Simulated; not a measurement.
# Run report: C2H3, field-gradient calculation

The run: field-gradient calculation of C2H3 (C2/m, 10 atoms in the cell). Method and program: DFT, PBE, dispersion d3bjatm, plane waves, PAW, no spin polarisation.

The structure derives from an entry of the Crystallography Open Database. Figures and captions count atoms from 1; the log counts them from 0 in places.

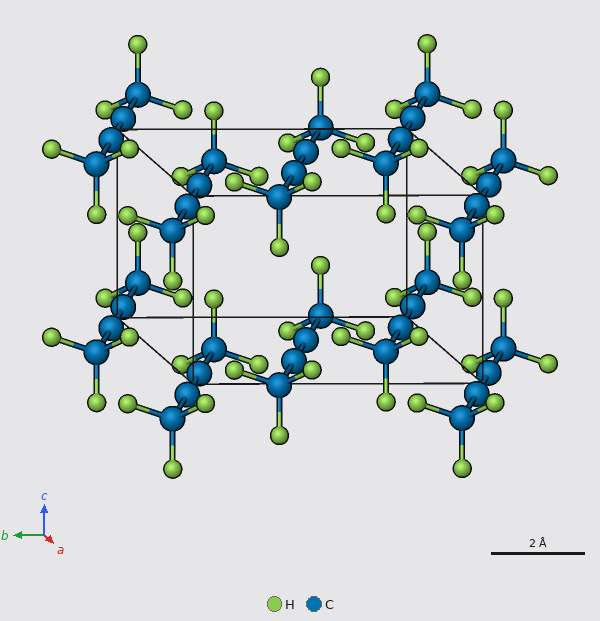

**Figure 1.** The input geometry (ball-and-stick view of the cell 2 times as large as that of the calculation, set on its symmetry axes, seen at an oblique angle). Near neighbours in the crystal (not all of them lie inside the picture): H has 1 C at 1.07 to 1.09 Å; C has 2 C at 1.20 to 1.47 Å; C has 1 C at 1.47 Å and 3 H at 1.07 to 1.09 Å.

## Input
```yaml
crystal:
  lattice:
    - [3.57944, -3.22764, 0.0]
    - [3.57944, 3.22764, 0.0]
    - [-0.78189, 0.0, 4.00252]
  atoms:
    - { symbol: H, position: [0.27, 0.27, 0.5475] }
    - { symbol: H, position: [0.73, 0.73, 0.4525] }
    - { symbol: H, position: [0.217, 0.4854, 0.2281] }
    - { symbol: H, position: [0.5146, 0.783, 0.7719] }
    - { symbol: H, position: [0.783, 0.5146, 0.7719] }
    - { symbol: H, position: [0.4854, 0.217, 0.2281] }
    - { symbol: C, position: [0.0787, 0.0787, 0.0839] }
    - { symbol: C, position: [0.9213, 0.9213, 0.9161] }
    - { symbol: C, position: [0.2732, 0.2732, 0.281] }
    - { symbol: C, position: [0.7268, 0.7268, 0.719] }
kpoints:
  mp_grid: { grid: [7, 7, 8] }
scf:
  occupations: { method: tetrahedron }
hamiltonian:
  xc: pbe
  pseudopotentials: { kind: paw }
  dispersion: d3bjatm
output:
  forces: true
  stress: true
  populations: true
  efg:
    quadrupole_moments_barn: { H: 0.00285783 }
    contact_densities: true
```

Hardware: 1 thread of Arm Neoverse V2, 112 GiB of memory available, shared host.

Launch command:
```bash
dft run input.yaml --threads 1 --pin off --max-ram 3072MiB --backend cpu --events-out ev --progress --plain --runs-dir out
```

## Log
```
Warning: output.forces, output.stress, relax.cell or npt_langevin: where a Kohn–Sham band that disperses or a degenerate level is filled in part under the method tetrahedron, the forces or the stress that this run publishes need not agree with its energy (scf.occupations.method in the input reference, under Limitations); prefer a smearing scheme for the forces or the stress
Engine: dft, aarch64-unknown-linux-gnu
Pseudopotentials: kind: paw
Pseudopotential: H, paw, valence charge 1, recommended cutoff 420 eV (normal), H.paw
Pseudopotential: C, paw, valence charge 4, recommended cutoff 420 eV (normal), C.paw
Functional definition: PBE
  parameter kappa = 0.804
  parameter beta = 0.06672455060314922
  exchange = pbe_x(kappa = kappa, mu = beta*pi^2/3)
  correlation = pbe_c(beta = beta)
Crystal: 10 atoms, lattice volume = 92.483 Å³
Basis set: ecut = 420 eV, 1795 PW (Γ), exchange–correlation on 72×72×60 points (8 copies of the dense FFT grid, shifted against one another)
Bands: 21, of which v1, the nominal top of the filled ones, is band 11 counted from 1 (10 counted from 0)
Symmetry: 4 space group operations
Space group: C2/m (ITA 12), of the structure as read, at distance tolerance 4.5e-5 Å
k-points: 116 of 392
Non-local potential: H, projectors of the file, l = 0: 2, l = 1: 1
Non-local potential: C, projectors of the file, l = 0: 2, l = 1: 2, l = 2: 1
PAW form: soft (Blöchl's): semilocal exchange-correlation on the pseudo side does not see the compensation charge
PAW one-centre angular grid: H, 110 points (default); XC on 64 Gauss nodes
PAW one-centre angular grid: C, 110 points (default); XC on 64 Gauss nodes
Initial density: superposition of atomic densities (neutral atoms: chi_scale 0, normalization atom), corrected by the library's trained network
Initial wavefunctions: pseudopotential atomic-orbital guess
Functional: x = pbe(κ = 0.804, μ = 0.2195149727645171), c = pbe(β = 0.06672455060314922)
SCF iter   1: F=—  HF=-1099.015852 eV  |F-HF|=—  |Δ(HF+E_count)|=         —  Δρ=6.35e-3  dr2=8.73e-2  ethr=1.77e-3  ⟨swp⟩=6.8  Hψ=13478  notcnv=0  defer=23
preconditioner: auto → none  [insulator: Δε(μ)=5.152 eV  Ē_g=15.030 eV  n_scr=16 (ndim 8)  ℏωp=18.1 eV  f_vac=0.040  ε∞_Penn≈2.5]
SCF iter   2: F=—  HF=-1098.993951 eV  |F-HF|=—  |Δ(HF+E_count)|=   2.19e-2  Δρ=4.22e-3  dr2=1.21e-2  ethr=3.97e-4  ⟨swp⟩=2.1  Hψ=4373  notcnv=0  defer=412
SCF iter   3: F=—  HF=-1098.993752 eV  |F-HF|=—  |Δ(HF+E_count)|=   1.99e-4  Δρ=1.51e-3  dr2=1.47e-3  ethr=5.48e-5  ⟨swp⟩=2.0  Hψ=3700  notcnv=0  defer=412
SCF iter   4: F=—  HF=-1098.994909 eV  |F-HF|=—  |Δ(HF+E_count)|=   1.16e-3  Δρ=4.38e-4  dr2=1.43e-4  ethr=6.70e-6  ⟨swp⟩=2.7  Hψ=3951  notcnv=0  defer=412
SCF iter   5: F=—  HF=-1098.994978 eV  |F-HF|=—  |Δ(HF+E_count)|=   6.93e-5  Δρ=1.10e-4  dr2=4.75e-6  ethr=6.52e-7  ⟨swp⟩=2.0  Hψ=3791  notcnv=0  defer=412
SCF iter   6: F=—  HF=-1098.994989 eV  |F-HF|=—  |Δ(HF+E_count)|=   1.04e-5  Δρ=1.69e-5  dr2=1.44e-7  ethr=2.16e-8  ⟨swp⟩=2.4  Hψ=4113  notcnv=0  defer=412
SCF iter   7: F=-1098.994989 eV  HF=-1098.994989 eV  |F-HF|=2.49e-9  |Δ(HF+E_count)|=   1.92e-7  Δρ=2.94e-6  dr2=4.10e-9  ethr=4.55e-10  ⟨swp⟩=7.9  Hψ=9435  notcnv=0
SCF 1 converged in 7 iterations: F = -1098.994989 eV  dr2 = 4.10e-9
  greatest PAW one-centre occupation: 0.694 electrons in one spin orbital (limit 2), on the C atom at site 7 (counted from 0), in its partial waves of l = 0
```

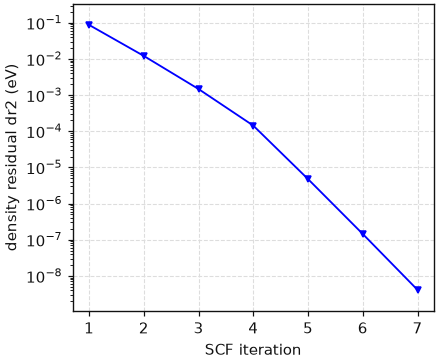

**Figure 2.** Convergence of the self-consistent field: density residual dr2 against the SCF iteration. The residual falls at every step.

```
SCF converged after 7 iterations
Stability not checked: this state was not tested for a lower state beside it, because cold or Methfessel-Paxton smearing, or corrected tetrahedra, fill the levels in a way that the test cannot read (fill_not_monotonic; see scf.lower_state_search)
Free energy (F): -1098.994989 eV
Harris-Foulkes:  -1098.994989 eV  (|F-HF|=2.49e-9)
Internal energy: -1098.994989 eV  (E = F + TS)
E sigma→0 (E₀):  -1098.994989 eV
Fermi energy:    -0.577945 eV
--- Per-component energies (eV) ---
  E_band       = -148.478060
  E_kinetic    = 446.185802
  E_local      = -978.902445  (includes V_loc(G=0)·N_el)
  E_nonlocal   = 121.024078
  E_hartree    = 300.670503
  E_xc         = -245.218729
  E_vxc        = -305.934327  (∫ρ·V_xc dr)
  E_paw        = -401.406843  (= ΣΔE_a)
  E_vpaw       = -32.183413  (= ΣTr[D̂ρ^β])
  E_aug_tail   = -0.008331  (compensation charges beyond the density's cutoff)
  E_ewald      = -340.773768
  E_disp       = -0.565256  (pairwise vdW)
  E_smearing   = -0.000000  (= −TS)
  E_closure    = 0.000000  (closes the sum)
  Σ components = -1098.994989   (vs F -1098.994989, Δ=0.00e0)
--- Forces (eV/Å), atoms counted from 1 ---
  atom   1  H     -0.04574449     0.00000000     0.20843699
  atom   2  H      0.04574449    -0.00000000    -0.20843699
  atom   3  H      0.41332452     0.71514465    -0.16182461
  atom   4  H     -0.41332452     0.71514465     0.16182461
  atom   5  H     -0.41332452    -0.71514465     0.16182461
  atom   6  H      0.41332452    -0.71514465    -0.16182461
  atom   7  C      1.47928527     0.00000000     0.88491074
  atom   8  C     -1.47928527    -0.00000000    -0.88491074
  atom   9  C     -1.12879701     0.00000000    -0.06019177
  atom  10  C      1.12879701    -0.00000000     0.06019177
  max |Σ_I F_I| component: 2.22e-16 eV/Å
--- Stress (GPa, compression-positive) ---
        2.286148       0.000000      -0.239487
        0.000000       4.133825       0.000000
       -0.239489       0.000000       1.564917
  P = ⅓ Tr σ = 2.6616 GPa (26.616 kbar)
--- PAW observables at the nuclei: V_zz in 10²¹ V/m², potentials from the cell's mean, atoms counted from 1 ---
  atom   1  H  V_zz =    +2.832899   η = 0.0244   by run symmetry: allowed   C_q = +0.1958 MHz
            electrostatic potential = -35.239165 V   contact ρ = 3.266191 e/Å³
  atom   2  H  V_zz =    +2.832899   η = 0.0244   by run symmetry: allowed   C_q = +0.1958 MHz
            electrostatic potential = -35.239165 V   contact ρ = 3.266191 e/Å³
  atom   3  H  V_zz =    +3.061052   η = 0.0318   by run symmetry: allowed   C_q = +0.2115 MHz
            electrostatic potential = -35.283806 V   contact ρ = 3.331025 e/Å³
  atom   4  H  V_zz =    +3.061052   η = 0.0318   by run symmetry: allowed   C_q = +0.2115 MHz
            electrostatic potential = -35.283806 V   contact ρ = 3.331025 e/Å³
  atom   5  H  V_zz =    +3.061052   η = 0.0318   by run symmetry: allowed   C_q = +0.2115 MHz
            electrostatic potential = -35.283806 V   contact ρ = 3.331025 e/Å³
  atom   6  H  V_zz =    +3.061052   η = 0.0318   by run symmetry: allowed   C_q = +0.2115 MHz
            electrostatic potential = -35.283806 V   contact ρ = 3.331025 e/Å³
  atom   7  C  V_zz =    -1.828334   η = 0.0382   by run symmetry: allowed
            electrostatic potential = -408.022675 V   contact ρ = 868.298627 e/Å³
  atom   8  C  V_zz =    -1.828334   η = 0.0382   by run symmetry: allowed
            electrostatic potential = -408.022675 V   contact ρ = 868.298627 e/Å³
  atom   9  C  V_zz =    +1.601858   η = 0.1526   by run symmetry: allowed
            electrostatic potential = -407.339775 V   contact ρ = 866.023225 e/Å³
  atom  10  C  V_zz =    +1.601858   η = 0.1526   by run symmetry: allowed
            electrostatic potential = -407.339775 V   contact ρ = 866.023225 e/Å³
--- Band table (eV; the first three rows and the last of 116) ---
  k-point 0: bands = ["-14.6086", "-13.1067", "-11.4879", "-6.3878", "-5.6759", "-5.4060", "-4.8226", "-4.7805", "-4.7485", "-1.8411", "-1.4291", "4.3504", "5.3486", "6.2537", "7.7776", "8.8601", "9.1381", "9.8548", "10.3101", "10.3284", "10.8861"]
  k-point 1: bands = ["-14.5714", "-13.1318", "-11.4579", "-6.4818", "-5.5948", "-5.3804", "-4.9213", "-4.9016", "-4.7973", "-1.7989", "-1.3383", "4.5693", "5.4581", "6.0681", "7.9730", "8.8310", "8.9906", "9.5376", "9.9991", "10.5488", "10.9177"]
  k-point 2: bands = ["-14.4736", "-13.2001", "-11.3834", "-6.6708", "-5.4543", "-5.3091", "-5.2158", "-5.1391", "-4.8478", "-1.6930", "-1.1839", "5.0494", "5.6610", "5.8631", "8.1219", "8.6616", "8.9024", "9.0010", "9.7214", "10.7213", "11.4959"]
  k-point 115: bands = ["-14.1689", "-13.2858", "-11.4879", "-6.8587", "-5.9231", "-5.7395", "-5.2893", "-5.2580", "-5.0342", "-0.7695", "-0.5779", "5.8179", "5.8957", "7.5096", "7.5431", "8.0247", "8.2491", "8.6274", "9.4682", "10.2861", "11.8837"]
--- Löwdin populations: 10 sites ---
  site symbol       q [e]
     0      H      0.7864
     1      H      0.7864
     2      H      0.7815
     3      H      0.7815
     4      H      0.7815
     5      H      0.7815
     6      C      4.0358
     7      C      4.0358
     8      C      4.4726
     9      C      4.4726
  spilling = 0.012919 (of n_electrons = 22.000000)
```

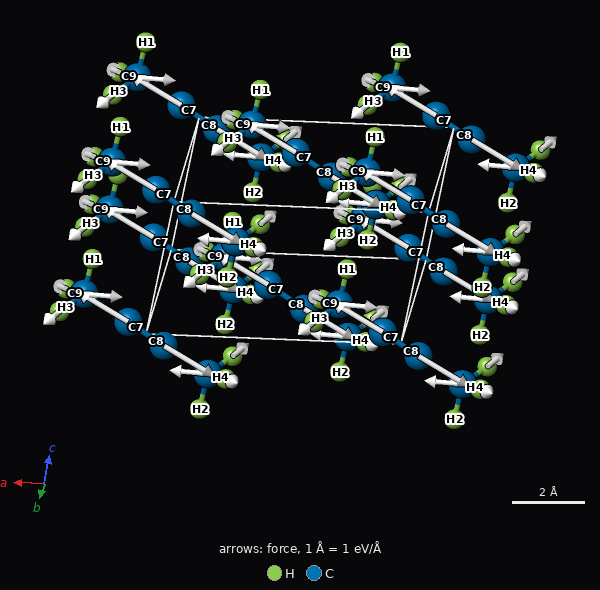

**Figure 3.** Forces on the atoms as white arrows (ball-and-stick view of the cell 2 times as large as that of the calculation, set on its symmetry axes, seen at an oblique angle; atoms are numbered from 1 in the order of the input). The largest act on C7, C8 (1.72 eV/Å); C9, C10 (1.13 eV/Å); H3, H4, H5, H6 (0.84 eV/Å). The geometry is not a stationary point of this energy.

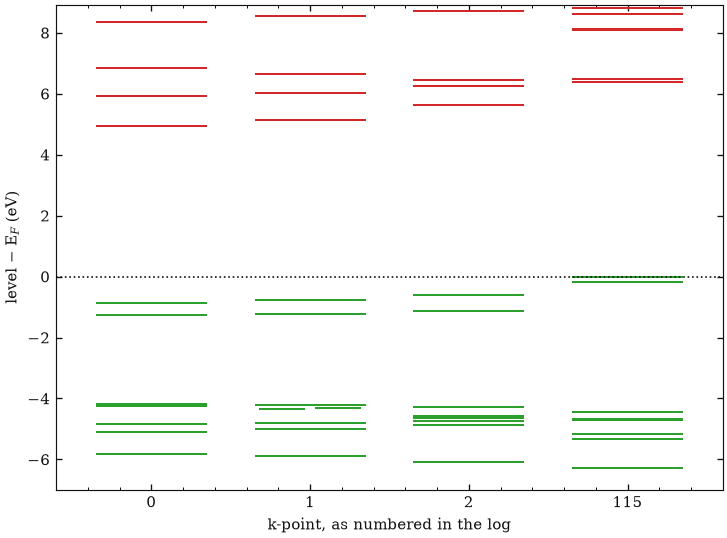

**Figure 4.** Kohn–Sham levels near the Fermi level (dotted) at the few k-points that the log prints; levels within 0.02 eV of each other stand side by side. Among these points the highest filled and lowest empty levels are 4.93 eV apart, which is the gap on the mesh.

## Summary

- outcome: converged
- space group (tolerance 0.01 Å): C2/m (12)
- electrons treated: 22
- free energy: −1098.9950 eV
- Fermi energy: −0.578 eV
- gap on the k-point mesh: 4.93 eV
- pressure: 2.66 GPa
- field gradient V_zz (10²¹ V/m²): H 2.83, H 2.83, H 3.06, H 3.06, H 3.06, H 3.06, C −1.83, C −1.83 (the first 8 of 10 sites)
- largest force (length of the vector): 1.724 eV/Å
- wall time: 12 s
- peak memory: 0.44 GiB

## Notes

Settings chosen away from the usual ones: hamiltonian.dispersion = "d3bjatm", scf.occupations.width = null, scf.occupations.method = "tetrahedron".
